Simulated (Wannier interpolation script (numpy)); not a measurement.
# Spin Hall conductivity of OsSi

OsSi (space group Pm3̄m, No. 221), a = 2.938 Å. The sum runs over 105 × 105 × 105 k-points of a Wannier model, built from a PBE run with spin–orbit coupling in Quantum ESPRESSO on 5 × 5 × 5 points, with Fermi occupations at 300 K. Here σ^z_xy means spin along z carried along x by a field along y, in units of (ħ/e) S/cm; papers that use ħ/2e print twice the number. In this cubic crystal one number holds for every such set of perpendicular axes, up to the sign.

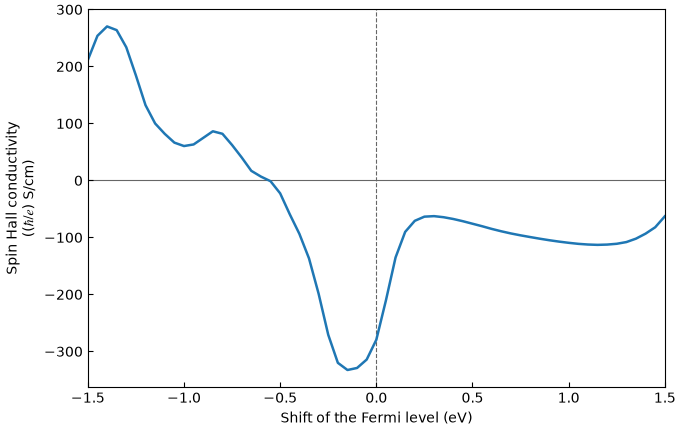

At the Fermi level the spin Hall conductivity is −280 (ħ/e) S/cm. It is sensitive to the filling: within 0.1 eV to either side it ranges from −329 to −135 (ħ/e) S/cm. The sign changes at about −0.55 eV. The curve lies farthest from zero at −0.15 eV, with −333 (ħ/e) S/cm. Other potentials or Wannier functions can move such values by a tenth or more. Small kinks in the curve can come from the finite mesh. The horizontal axis shifts the Fermi level through fixed bands, a rough stand-in for doping or alloying. This is the intrinsic part alone; skew scattering and side jump are left out. The run says nothing on whether this crystal structure is the stable one.

Unless a measurement is named, the values are calculated.

Wall times in the study that this comes from, which may hold more runs than are used here (PBE, spin-orbit, SiOs, 2 atoms, cutoff 857.2 eV), on shared hosts:

| program | run | k-mesh | hardware | wall time |
| --- | --- | --- | --- | --- |
| Quantum ESPRESSO's pw.x | SCF | 7×7×7 | 4 MPI ranks of Arm Neoverse V2 | 7.6 s |
| Quantum ESPRESSO's pw.x | states at fixed density | 5×5×5 | 4 MPI ranks of Arm Neoverse V2 | 62 s |
| Wannier interpolation script | sums over meshes up to 105×105×105 | 5×5×5 | 4 threads of Arm Neoverse V2 | 33 s |

Each time is that of one step. Some steps read the files of earlier runs, which need not all be listed here.
